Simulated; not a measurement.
# Bands of Li₃Bi along high-symmetry lines

Li₃Bi (space group Fm3̄m, No. 225); a = 6.691 Å. These bands were computed with r²SCAN (a plane-wave cutoff of 500 eV and 8 × 8 × 8 k-points). Dots are the computed points. Zero is the top of the valence band.

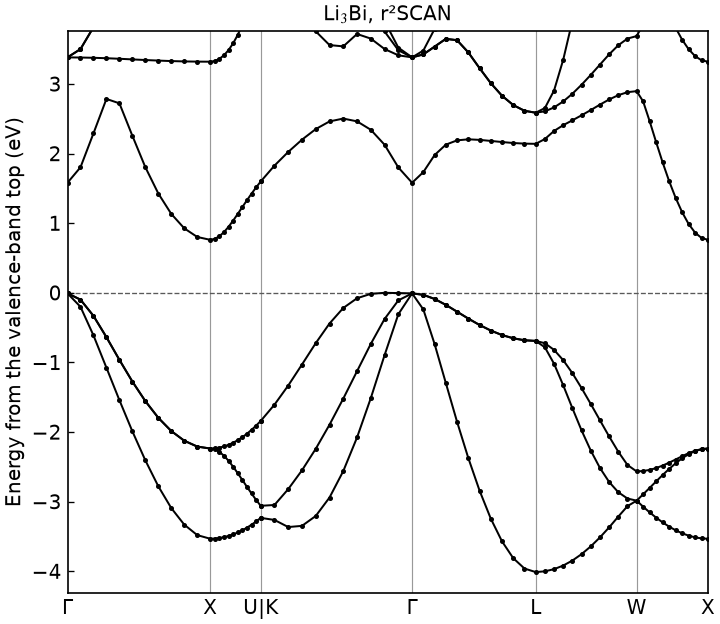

## Questions

1. Where on the path is the highest filled state?
2. Where is the bottom of the conduction band?
3. Is the gap on this path direct, and how large is it?

## Answers

1. Between Γ and K (about 18 % of the way from Γ).
2. At X.
3. Indirect, 0.76 eV; the smallest vertical gap is 1.59 eV.

The run leaves out spin–orbit coupling, which for Bi splits and shifts bands noticeably. The run says nothing on whether this crystal structure is the stable one.

The run (SCF, bands and DOS, r2SCAN, Li3Bi, 4 atoms, k-mesh 8×8×8, cutoff 500 eV, dense mesh 10×10×10) took 10 s on 2 threads of Arm Neoverse V1, shared host.
